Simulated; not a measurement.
Run report: MoTe2, single-point calculation

System: MoTe2 (P6₃/mmc, 6 atoms in the cell).
Method: DFT, PBEsol, all-electron LAPW, no spin polarisation.

The structure derives from an entry of the Crystallography Open Database. Figures and captions count atoms from 1; the log counts them from 0 in places.

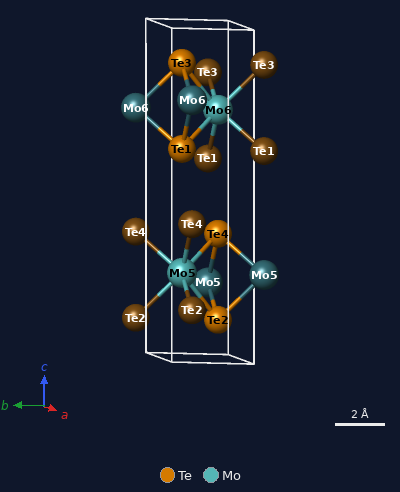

*The input geometry (ball-and-stick view of the cell of the calculation, seen at an oblique angle; neighbours outside the cell are drawn fainter; atoms are numbered from 1 in the order of the input).*

Near neighbours in the crystal (not all of them lie inside the picture): Te has 3 Mo at 2.71 Å; Mo has 6 Te at 2.71 Å.

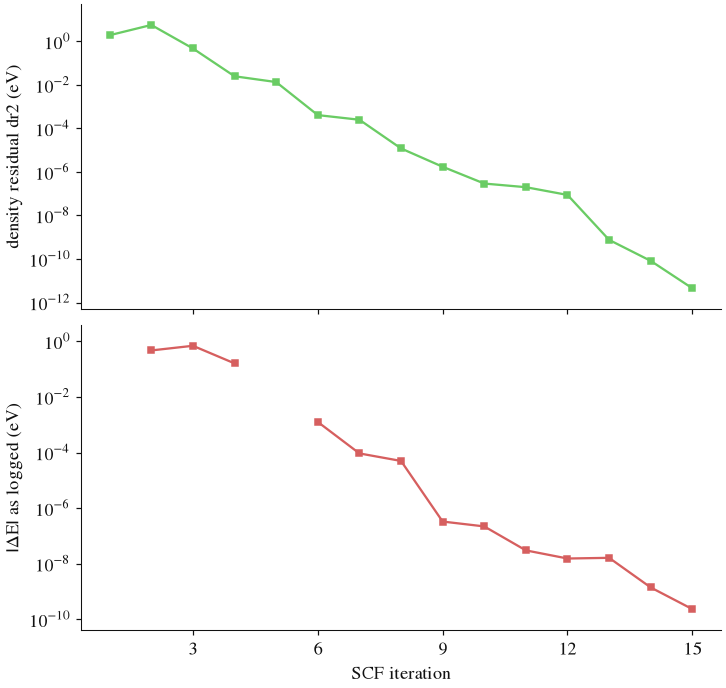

*Convergence of the self-consistent field: density residual dr2 and size of the energy change against the SCF iteration.*

The residual comes down, with one marked jump up, by a factor of about 3, at step 2.

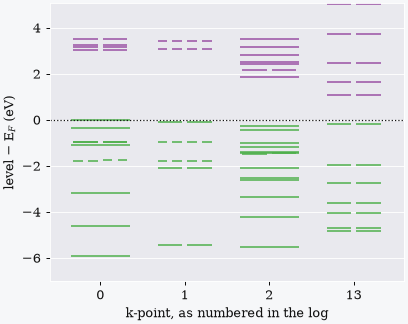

*Kohn–Sham levels near the Fermi level (dotted) at the few k-points that the log prints; levels within 0.02 eV of each other stand side by side.*

Among these points the highest filled and lowest empty levels are 1.07 eV apart; the gap on the full mesh, 0.84 eV, has an edge at a point that isn't printed.

The input that produced these results follows, with the program's output.

## The input
```yaml
crystal:
  lattice:
    - [3.49405969487, 0.0, 0.0]
    - [-1.74702984743, 3.0259444581, 0.0]
    - [0.0, 0.0, 13.99937619371]
  atoms:
    - { symbol: Te, position: [0.333333333333, 0.666666666667, 0.621040315265] }
    - { symbol: Te, position: [0.666666666667, 0.333333333333, 0.121040315265] }
    - { symbol: Te, position: [0.333333333333, 0.666666666667, 0.878959684735] }
    - { symbol: Te, position: [0.666666666667, 0.333333333333, 0.378959684735] }
    - { symbol: Mo, position: [0.333333333333, 0.666666666667, 0.25] }
    - { symbol: Mo, position: [0.666666666667, 0.333333333333, 0.75] }
kpoints:
  mp_grid: { grid: [6, 6, 2] }
scf:
  occupations: { method: fixed }
  lower_state_search: "off"
hamiltonian:
  xc: pbesol
  pseudopotentials: { kind: all_electron, lapw: { basis_error: 0.001 } }
output:
  forces: true
  stress: true
  eigenvalues: true
  eigenstates:
    nscf_kmesh: { grid: [10, 10, 2] }
    de_dk: true
    e_range: [-9, 10.76921396488]
  optics:
    e_range: [0, 25]
    de: 0.2
    sigma: 0.1
    bands: { spectra_wanted_up_to: 25 }
    nscf_kmesh: { grid: [10, 10, 2] }
checkpoint:
  write: ck
  write_wavefunctions: false
```

Run as:
```bash
dft run input.yaml --threads 2 --pin off --max-ram 6144MiB --backend cpu --events-out ev --progress --plain --runs-dir out
```

## What the program printed
```
LAPW: plane waves up to 8.307 Å⁻¹, error target 1.0e-3 eV per atom; small_component_spin mean_spin; Mo in spheres of 1.335 Å, 30 of its electrons in bands, Dirac shells []; Te in spheres of 1.372 Å, 24 of its electrons in bands, Dirac shells [] (how accurate: hamiltonian.pseudopotentials.lapw.basis_error, Limitations)
Engine: dft, x86_64-unknown-linux-gnu
Pseudopotentials: kind: all_electron
Pseudopotential: Te, LAPW, valence charge 24, lapw/all_electron/scalar/gaussian/Te, Koelling and Harmon's equation, gaussian nucleus
Pseudopotential: Mo, LAPW, valence charge 30, lapw/all_electron/scalar/gaussian/Mo, Koelling and Harmon's equation, gaussian nucleus
Functional definition: PBEsol
  exchange = pbesol_x
  correlation = pbesol_c
davidson cushion auto → on  (no smearing: the cushion is to keep the highest requested band from converging to the state above it; pin scf.eigensolver.cushion to override)
Crystal: 6 atoms, lattice volume = 148.013 Å³
Basis set: ecut = 262.90993803697194 eV, 1441 PW (Γ), exchange–correlation at level 2
Bands: 94, of which v1, the nominal top of the filled ones, is band 78 counted from 1 (77 counted from 0)
Symmetry: 24 space group operations
Space group: P63/mmc (ITA 194), of the structure as read, at distance tolerance 5.3e-5 Å
k-points: 14 of 72
Non-local potential: Te, projectors of the file, none
Non-local potential: Mo, projectors of the file, none
Initial density: superposition of atomic densities (chi_scale 0.1, normalization cell, long waves kept (reshape's long-wave potential 0.03 eV rms))
Initial wavefunctions: plane waves of lowest kinetic energy (no species holds an atomic orbital)
Functional: x = pbesol(κ = 0.804, μ = 0.12345679012345678), c = pbesol(β = 0.046)
iter 1 solved again at ethr=1.24e-3 eV; its pass at ethr=1.00e-1 eV (dr2=1.94e0 eV) is discarded
SCF iter   1: F=—  HF=-959465.462355 eV  |F-HF|=—  |Δ(HF+E_count)|=         —  Δρ=3.32e-2  dr2=1.94e0  ethr=1.24e-3  ⟨swp⟩=2.0  Hψ=8434  notcnv=0
preconditioner: auto → Resta (q_TF=auto, 2.752 Å⁻¹)  ε∞=4.7  [insulator: Δε(μ)=0.798 eV  Ē_g=9.494 eV  n_scr=66 (ndim 8)  ℏωp=18.3 eV  f_vac=0.069  ε∞_Penn≈4.7]
SCF iter   2: F=—  HF=-959464.992578 eV  |F-HF|=—  |Δ(HF+E_count)|=   4.70e-1  Δρ=2.63e-2  dr2=5.73e0  ethr=1.24e-3  ⟨swp⟩=2.9  Hψ=4146  notcnv=0
SCF iter   3: F=—  HF=-959464.301935 eV  |F-HF|=—  |Δ(HF+E_count)|=   6.91e-1  Δρ=1.33e-2  dr2=4.77e-1  ethr=1.24e-3  ⟨swp⟩=2.8  Hψ=3975  notcnv=0
iter 4 solved again at ethr=1.61e-5 eV; its pass at ethr=3.06e-4 eV (dr2=2.51e-2 eV) is discarded
SCF iter   4: F=—  HF=-959464.140656 eV  |F-HF|=—  |Δ(HF+E_count)|=   1.61e-1  Δρ=3.42e-3  dr2=2.51e-2  ethr=1.61e-5  ⟨swp⟩=2.0  Hψ=7037  notcnv=0
SCF iter   5: F=—  HF=-959464.139889 eV  |F-HF|=—  |Δ(HF+E_count)|=         —  Δρ=1.86e-3  dr2=1.36e-2  ethr=1.61e-5  ⟨swp⟩=2.9  Hψ=4129  notcnv=0
the basis was enlarged: its passes take 1005.0 KiB over the memory plan, 2 of 2 planned eigensolver slots
SCF iter   6: F=—  HF=-959464.138628 eV  |F-HF|=—  |Δ(HF+E_count)|=   1.26e-3  Δρ=3.26e-4  dr2=4.12e-4  ethr=8.74e-6  ⟨swp⟩=2.1  Hψ=4091  notcnv=0
SCF iter   7: F=—  HF=-959464.138721 eV  |F-HF|=—  |Δ(HF+E_count)|=   9.29e-5  Δρ=2.17e-4  dr2=2.52e-4  ethr=2.64e-7  ⟨swp⟩=3.1  Hψ=4204  notcnv=0
SCF iter   8: F=—  HF=-959464.138671 eV  |F-HF|=—  |Δ(HF+E_count)|=   4.98e-5  Δρ=7.35e-5  dr2=1.21e-5  ethr=1.62e-7  ⟨swp⟩=2.4  Hψ=4099  notcnv=0
SCF iter   9: F=—  HF=-959464.138671 eV  |F-HF|=—  |Δ(HF+E_count)|=   3.29e-7  Δρ=2.46e-5  dr2=1.74e-6  ethr=7.78e-9  ⟨swp⟩=3.1  Hψ=4233  notcnv=0
SCF iter  10: F=—  HF=-959464.138672 eV  |F-HF|=—  |Δ(HF+E_count)|=   2.20e-7  Δρ=9.72e-6  dr2=2.94e-7  ethr=1.12e-9  ⟨swp⟩=3.1  Hψ=4262  notcnv=0
SCF iter  11: F=—  HF=-959464.138672 eV  |F-HF|=—  |Δ(HF+E_count)|=   3.02e-8  Δρ=6.57e-6  dr2=2.00e-7  ethr=1.89e-10  ⟨swp⟩=3.0  Hψ=4287  notcnv=0
SCF iter  12: F=—  HF=-959464.138672 eV  |F-HF|=—  |Δ(HF+E_count)|=   1.54e-8  Δρ=4.08e-6  dr2=8.82e-8  ethr=1.28e-10  ⟨swp⟩=2.5  Hψ=4101  notcnv=0
SCF iter  13: F=—  HF=-959464.138672 eV  |F-HF|=—  |Δ(HF+E_count)|=   1.63e-8  Δρ=5.08e-7  dr2=7.56e-10  ethr=5.66e-11  ⟨swp⟩=3.0  Hψ=4121  notcnv=0
SCF iter  14: F=—  HF=-959464.138672 eV  |F-HF|=—  |Δ(HF+E_count)|=   1.40e-9  Δρ=1.66e-7  dr2=8.20e-11  ethr=2.35e-11 (applied; sched 1.00e-12)  ⟨swp⟩=2.0  Hψ=4090  notcnv=0
SCF iter  15: F=-959464.138672 eV  HF=-959464.138672 eV  |F-HF|=4.66e-10  |Δ(HF+E_count)|=  2.33e-10  Δρ=4.34e-8  dr2=4.50e-12  ethr=2.35e-11 (applied; sched 1.00e-12)  ⟨swp⟩=2.0  Hψ=4090  notcnv=0
SCF 1 converged in 15 iterations: F = -959464.138672 eV  dr2 = 4.50e-12
NSCF: frozen V_eff on 28 k-points
NSCF: frozen V_eff on 1 k-points
NSCF: frozen V_eff on 1 k-points
NSCF: frozen V_eff on 28 k-points
SCF converged after 15 iterations
Free energy (F): -959464.138672 eV
Harris-Foulkes:  -959464.138672 eV  (|F-HF|=4.66e-10)
Internal energy: -959464.138672 eV  (E = F + TS)
E sigma→0 (E₀):  -959464.138672 eV
Fermi energy:    14.829890 eV
--- Per-component energies (eV) ---
  E_band       = -12713.541882
  E_kinetic    = 1008843.987690
  E_xc         = -25474.636132
  E_electrostatic = -1942833.490230  (all electrons and nuclei)
  E_smearing   = -0.000000  (= −TS)
  E_closure    = 0.000000  (closes the sum)
  E_atoms      = -959424.837554  (free atoms, spherical and without spin; not in F)
  Σ components = -959464.138672   (vs F -959464.138672, Δ=0.00e0)
  Basis errors (estimates in eV, not in F): energy 4.0e-4 per atom: plane waves 3.6e-4 (2.0e-4 summed), levels above the bands 0.0e0, relativity 6.0e-9, radial functions 4.1e-5, core shells 3.1e-7; eigenvalues (radial functions only) 1.1e-6; not estimated: angular momenta, meshes, grids; target (lapw.basis_error) 1.0e-3; muffin-tin radii Mo 1.335 Å, Te 1.372 Å
--- Forces (eV/Å), atoms counted from 1 ---
  atom   1  Te    -0.00000000     0.00000000    -0.00137215
  atom   2  Te     0.00000000     0.00000000    -0.00137215
  atom   3  Te    -0.00000000     0.00000000     0.00137215
  atom   4  Te     0.00000000     0.00000000     0.00137215
  atom   5  Mo    -0.00000000     0.00000000    -0.00000000
  atom   6  Mo     0.00000000    -0.00000000     0.00000000
  max |Σ_I F_I| component: 1.39e-17 eV/Å
--- Stress (GPa, compression-positive) ---
        0.019341      -0.000000      -0.000000
       -0.000000       0.019341      -0.000000
       -0.000000      -0.000000      -0.002966
  P = ⅓ Tr σ = 0.0119 GPa (0.119 kbar)
--- Band table (eV; the first three rows and the last of 14) ---
  k-point 0: bands = ["-360.4907", "-360.4907", "-360.4489", "-360.4489", "-360.4489", "-360.4489", "-202.6377", "-202.6377", "-202.6315", "-202.6315", "-202.6315", "-202.6315", "-202.6008", "-202.6008", "-202.6008", "-202.6008", "-144.1395", "-144.1395", "-144.1395", "-144.1395", "-94.2666", "-94.2666", "-94.2666", "-94.2666", "-94.2666", "-94.2666", "-94.2666", "-94.2666", "-94.2060", "-94.2060", "-94.2060", "-94.2060", "-45.8351", "-45.8351", "-21.7566", "-21.7566", "-21.7562", "-21.7562", "-21.7436", "-21.7436", "-21.7434", "-21.7434", "-21.6972", "-21.6972", "-21.6956", "-21.6956", "-21.6869", "-21.6869", "-21.6854", "-21.6854", "-21.6801", "-21.6786", "-21.6710", "-21.6695", "-20.0402", "-20.0402", "-19.8643", "-19.8643", "-19.8643", "-19.8643", "1.7295", "2.0512", "2.5884", "3.0923", "8.8957", "10.1989", "11.6642", "13.0571", "13.0571", "13.0716", "13.0716", "13.7380", "13.8489", "13.8489", "13.8823", "13.8823", "14.4768", "14.8299", "17.8629", "17.8629", "17.9943", "17.9943", "18.0954", "18.0954", "18.3478", "18.3478", "20.5967", "21.1072", "21.9838", "22.5901", "23.2521", "23.8501", "23.8501", "24.1956"]
  k-point 1: bands = ["-360.4907", "-360.4907", "-360.4489", "-360.4489", "-360.4489", "-360.4489", "-202.6377", "-202.6377", "-202.6315", "-202.6315", "-202.6315", "-202.6315", "-202.6008", "-202.6008", "-202.6008", "-202.6008", "-144.1395", "-144.1395", "-144.1395", "-144.1395", "-94.2666", "-94.2666", "-94.2666", "-94.2666", "-94.2666", "-94.2666", "-94.2666", "-94.2666", "-94.2060", "-94.2060", "-94.2060", "-94.2060", "-45.8351", "-45.8351", "-21.7564", "-21.7564", "-21.7564", "-21.7564", "-21.7435", "-21.7435", "-21.7435", "-21.7435", "-21.6965", "-21.6965", "-21.6965", "-21.6965", "-21.6861", "-21.6861", "-21.6861", "-21.6861", "-21.6794", "-21.6794", "-21.6702", "-21.6702", "-20.0402", "-20.0402", "-19.8643", "-19.8643", "-19.8643", "-19.8643", "1.8528", "1.8528", "2.8746", "2.8746", "9.3956", "9.3956", "12.7489", "12.7489", "13.0642", "13.0642", "13.0642", "13.0642", "13.8657", "13.8657", "13.8657", "13.8657", "14.7396", "14.7396", "17.9011", "17.9011", "17.9011", "17.9011", "18.2486", "18.2486", "18.2486", "18.2486", "20.9489", "20.9489", "22.6487", "22.6487", "22.8954", "22.8954", "24.0633", "24.0633"]
  k-point 2: bands = ["-360.4907", "-360.4907", "-360.4489", "-360.4489", "-360.4489", "-360.4489", "-202.6377", "-202.6377", "-202.6315", "-202.6315", "-202.6315", "-202.6315", "-202.6008", "-202.6008", "-202.6008", "-202.6008", "-144.1395", "-144.1395", "-144.1395", "-144.1395", "-94.2666", "-94.2666", "-94.2666", "-94.2666", "-94.2666", "-94.2666", "-94.2666", "-94.2666", "-94.2060", "-94.2060", "-94.2060", "-94.2060", "-45.8325", "-45.8325", "-21.7538", "-21.7534", "-21.7505", "-21.7502", "-21.7489", "-21.7486", "-21.7379", "-21.7377", "-21.6991", "-21.6986", "-21.6976", "-21.6975", "-21.6940", "-21.6926", "-21.6874", "-21.6858", "-21.6771", "-21.6762", "-21.6676", "-21.6664", "-20.0210", "-20.0210", "-19.9028", "-19.9028", "-19.8714", "-19.8714", "2.1262", "2.4413", "2.8823", "3.3488", "9.3245", "10.5943", "11.4744", "12.2130", "12.2881", "12.7557", "13.3645", "13.3782", "13.4037", "13.4355", "13.6422", "13.8165", "14.4048", "14.5789", "16.6928", "16.9782", "16.9807", "17.2352", "17.3281", "17.6632", "18.0154", "18.3476", "21.2501", "22.0220", "22.5015", "22.5790", "22.7703", "22.9531", "23.2987", "24.3362"]
  k-point 13: bands = ["-360.4907", "-360.4907", "-360.4489", "-360.4489", "-360.4489", "-360.4489", "-202.6377", "-202.6377", "-202.6315", "-202.6315", "-202.6315", "-202.6315", "-202.6008", "-202.6008", "-202.6008", "-202.6008", "-144.1395", "-144.1395", "-144.1395", "-144.1395", "-94.2668", "-94.2668", "-94.2668", "-94.2668", "-94.2668", "-94.2668", "-94.2668", "-94.2668", "-94.2060", "-94.2060", "-94.2060", "-94.2060", "-45.8235", "-45.8235", "-21.7647", "-21.7647", "-21.7402", "-21.7402", "-21.7306", "-21.7306", "-21.7301", "-21.7301", "-21.7148", "-21.7148", "-21.7025", "-21.7025", "-21.6924", "-21.6924", "-21.6920", "-21.6920", "-21.6715", "-21.6715", "-21.6563", "-21.6563", "-19.9890", "-19.9890", "-19.9550", "-19.9550", "-19.9433", "-19.9433", "4.3431", "4.3431", "4.5258", "4.5258", "10.0014", "10.0014", "10.1488", "10.1488", "10.7720", "10.7720", "11.2132", "11.2132", "12.0980", "12.0980", "12.8499", "12.8499", "14.6518", "14.6518", "15.8998", "15.8998", "16.4616", "16.4616", "17.3077", "17.3077", "18.5484", "18.5484", "19.8592", "19.8592", "20.6613", "20.6613", "22.1416", "22.1416", "23.6373", "23.6373"]
```

## Results in brief

- outcome: converged
- space group (tolerance 0.01 Å): P6₃/mmc (194)
- electrons in bands (core shells apart): 156
- free energy: −959464.1387 eV
- Fermi energy: 14.830 eV
- gap on the k-point mesh: 0.84 eV
- pressure: 0.01 GPa
- largest force (length of the vector): 0.001 eV/Å
- hardware: 2 threads of Intel Xeon (Granite Rapids), 16 GiB of memory available, shared host
- wall time: 88 s (CPU time 2.9 min)
- peak memory: 1.2 GiB

Settings chosen away from the usual ones: scf.lower_state_search = "off".
